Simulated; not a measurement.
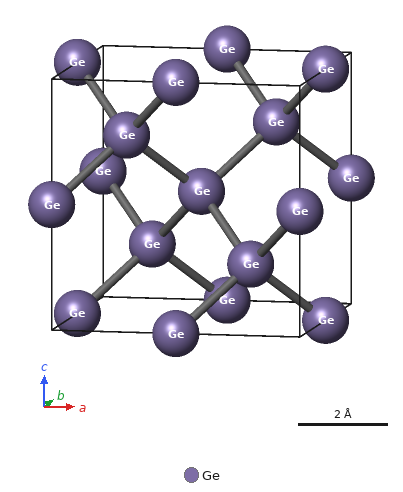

Figure 1. The input geometry (ball-and-stick view of the cell 4 times as large as that of the calculation, set on its symmetry axes, seen slightly off an axis). An atom can appear more than once, as a periodic image. Near neighbours in the periodic cell (some may lie outside the picture): Ge has 4 Ge at 2.48 Å.

# Ge: single-point calculation

The run: single-point calculation of Ge (Fd-3m, 2 atoms in the cell). Method and program: DFT, LDA, all-electron LAPW, scalar-relativistic, no spin polarisation.

The structure derives from an entry of the Crystallography Open Database. Its volume is 1.04 times that of the source entry. It belongs to a series of runs on one base structure; here: functional lda, volume scaled by 1.04.

## Input
```yaml
crystal:
  lattice:
    - [0.0, 2.8659949267, 2.8659949267]
    - [2.8659949267, 0.0, 2.8659949267]
    - [2.8659949267, 2.8659949267, 0.0]
  atoms:
    - { symbol: Ge, position: [0.5, 0.5, 0.5] }
    - { symbol: Ge, position: [0.75, 0.75, 0.75] }
kpoints:
  mp_grid: { grid: [10, 10, 10] }
scf:
  occupations: { method: fermi_dirac, width: 0.05 }
hamiltonian:
  xc: lda
  pseudopotentials: { kind: all_electron, lapw: { basis_error: 0.00025 } }
output:
  forces: true
  stress: true
  eigenvalues: true
```

Run on 1 thread of Arm Neoverse V1, 112 GiB of memory available, shared host.

Launched with:
```bash
dft run input.yaml --threads 1 --pin off --max-ram 2048MiB --backend cpu --events-out ev --progress --plain --runs-dir out
```

## What the program printed
```
LAPW: plane waves up to 9.680 Å⁻¹, error target 2.5e-4 eV per atom; small_component_spin mean_spin; Ge in spheres of 1.241 Å, 22 of its electrons in bands, Dirac shells [] (how accurate: hamiltonian.pseudopotentials.lapw.basis_error, Limitations)
Engine: dft, aarch64-unknown-linux-gnu
Pseudopotentials: kind: all_electron
Pseudopotential: Ge, LAPW, valence charge 22, lapw/all_electron/scalar/gaussian/Ge, Koelling and Harmon's equation, gaussian nucleus
Functional definition: SPW92
  exchange = slater_x
  correlation = pw_c
Crystal: 2 atoms, lattice volume = 47.082 Å³
Basis set: ecut = 356.97588031497025 eV, 725 PW (Γ), exchange–correlation at level 2
Bands: 27, of which v1, the nominal top of the filled ones, is band 22 counted from 1 (21 counted from 0)
Symmetry: 48 space group operations
Space group: Fd-3m (ITA 227), of the structure as read, at distance tolerance 3.6e-5 Å
k-points: 47 of 1000
Non-local potential: Ge, projectors of the file, none
Initial density: superposition of atomic densities (chi_scale 0.1, normalization cell)
Initial wavefunctions: plane waves of lowest kinetic energy (no species holds an atomic orbital)
Functional: x = slater, c = lda
iter 1 solved again at ethr=9.18e-4 eV; its pass at ethr=1.00e-1 eV (dr2=4.04e-1 eV) is discarded
SCF iter   1: F=—  HF=-114074.427748 eV  |F-HF|=—  |Δ(HF+E_count)|=         —  Δρ=2.75e-2  dr2=4.05e-1  ethr=9.18e-4  ⟨swp⟩=2.1  Hψ=7825  notcnv=0
preconditioner: auto → Kerker (q_TF=auto, 2.698 Å⁻¹)  [metal: Δε(μ)=0.095 eV  Ē_g=24.112 eV  σ=0.050 eV  W_gap=0.38  n_scr=14 (ndim 8)  ℏωp=28.6 eV  f_vac=0.102  D(μ)=0.07/eV (n_scr^D=0)]
SCF iter   2: F=—  HF=-114074.365952 eV  |F-HF|=—  |Δ(HF+E_count)|=   6.18e-2  Δρ=1.91e-2  dr2=2.42e-1  ethr=9.18e-4  ⟨swp⟩=2.0  Hψ=3530  notcnv=0
preconditioner: auto → none  [insulator: Δε(μ)=0.207 eV  Ē_g=24.418 eV  σ=0.050 eV  W_gap=0.56  n_scr=14 (ndim 8)  ℏωp=28.6 eV  f_vac=0.121  D(μ)=0.09/eV (n_scr^D=0)  ε∞_Penn≈2.4]
iter 3 solved again at ethr=4.24e-6 eV; its pass at ethr=5.50e-4 eV (dr2=1.87e-3 eV) is discarded
SCF iter   3: F=—  HF=-114074.330311 eV  |F-HF|=—  |Δ(HF+E_count)|=   3.56e-2  Δρ=2.37e-3  dr2=1.90e-3  ethr=4.24e-6  ⟨swp⟩=2.5  Hψ=6485  notcnv=0
SCF iter   4: F=—  HF=-114074.288004 eV  |F-HF|=—  |Δ(HF+E_count)|=   4.23e-2  Δρ=1.02e-3  dr2=3.53e-4  ethr=4.24e-6  ⟨swp⟩=3.0  Hψ=4251  notcnv=0
SCF iter   5: F=—  HF=-114074.288146 eV  |F-HF|=—  |Δ(HF+E_count)|=         —  Δρ=1.58e-4  dr2=1.19e-5  ethr=8.03e-7  ⟨swp⟩=2.7  Hψ=3567  notcnv=0
the basis was enlarged: its passes take 252.4 KiB over the memory plan, 1 of 1 planned eigensolver slots
SCF iter   6: F=-114074.288134 eV  HF=-114074.288134 eV  |F-HF|=4.47e-9  |Δ(HF+E_count)|=   1.17e-5  Δρ=4.75e-6  dr2=7.50e-9  ethr=2.71e-8  ⟨swp⟩=2.0  Hψ=3529  notcnv=0
SCF 1 converged in 6 iterations: F = -114074.288134 eV  dr2 = 7.50e-9
SCF converged after 6 iterations
Free energy (F): -114074.288134 eV
Harris-Foulkes:  -114074.288134 eV  (|F-HF|=4.47e-9)
Internal energy: -114074.286808 eV  (E = F + TS)
E sigma→0 (E₀):  -114074.287471 eV
Entropy (-TS):   -0.001326 eV (-0.663 meV/atom)
Fermi energy:    9.036982 eV
--- Per-component energies (eV) ---
  E_band       = -2115.145795
  E_kinetic    = 116419.455682
  E_xc         = -4178.829483
  E_electrostatic = -226314.913007  (all electrons and nuclei)
  E_smearing   = -0.001326  (= −TS)
  E_closure    = 0.000000  (closes the sum)
  E_atoms      = -114063.943511  (free atoms, spherical and without spin; not in F)
  Σ components = -114074.288134   (vs F -114074.288134, Δ=0.00e0)
  Basis errors (estimates in eV, not in F): energy 1.0e-4 per atom: plane waves 9.4e-5 (5.5e-5 summed), levels above the bands 8.3e-70, relativity 3.6e-9, radial functions 8.8e-6, core shells 7.9e-11; eigenvalues (radial functions only) 1.2e-7; not estimated: angular momenta, meshes, grids; target (lapw.basis_error) 2.5e-4; muffin-tin radii Ge 1.241 Å
--- Forces (eV/Å), atoms counted from 1 ---
  atom   1  Ge     0.00000000     0.00000000    -0.00000000
  atom   2  Ge     0.00000000     0.00000000    -0.00000000
  max |Σ_I F_I| component: 1.45e-18 eV/Å
--- Stress (GPa, compression-positive) ---
       -3.587758      -0.000000      -0.000000
       -0.000000      -3.587758       0.000000
       -0.000000       0.000000      -3.587758
  P = ⅓ Tr σ = -3.5878 GPa (-35.878 kbar)
--- Band table (eV; the first three rows and the last of 47) ---
  k-point 0: bands = ["-153.7199", "-153.7179", "-101.3683", "-101.3683", "-101.3683", "-101.3609", "-101.3609", "-101.3609", "-15.7439", "-15.7439", "-15.7439", "-15.7102", "-15.7102", "-15.5191", "-15.5191", "-15.5191", "-15.5097", "-15.5097", "-3.4129", "8.5764", "9.1158", "9.1158", "9.1158", "11.6249", "11.6249", "11.6249", "15.2154"]
  k-point 1: bands = ["-153.7198", "-153.7179", "-101.3683", "-101.3683", "-101.3682", "-101.3610", "-101.3608", "-101.3608", "-15.7490", "-15.7490", "-15.7423", "-15.7032", "-15.7032", "-15.5280", "-15.5280", "-15.5209", "-15.5019", "-15.5019", "-3.2955", "7.0713", "8.8976", "8.8976", "9.8364", "11.9175", "11.9175", "12.1137", "15.8487"]
  k-point 2: bands = ["-153.7197", "-153.7180", "-101.3685", "-101.3685", "-101.3680", "-101.3612", "-101.3607", "-101.3607", "-15.7570", "-15.7570", "-15.7383", "-15.6905", "-15.6905", "-15.5393", "-15.5393", "-15.5255", "-15.4931", "-15.4931", "-2.9505", "5.2454", "8.4762", "8.4762", "9.7013", "12.4600", "12.4600", "13.5511", "16.8621"]
  k-point 46: bands = ["-153.7189", "-153.7189", "-101.3692", "-101.3692", "-101.3646", "-101.3646", "-101.3600", "-101.3600", "-15.7861", "-15.7861", "-15.6625", "-15.6625", "-15.6125", "-15.6125", "-15.5826", "-15.5826", "-15.4608", "-15.4608", "0.3922", "0.3922", "5.4427", "5.4427", "12.3505", "12.3505", "14.6574", "14.6574", "19.7293"]
```

## Summary

```csv
quantity,value
outcome,converged
space group (tolerance 0.01 Å),Fd-3m (227)
electrons in bands (core shells apart),44
free energy,−114074.2881 eV
Fermi energy,9.037 eV
pressure,−3.59 GPa
largest force (length of the vector),under 0.001 eV/Å
wall time,23 s
peak memory,0.38 GiB
```
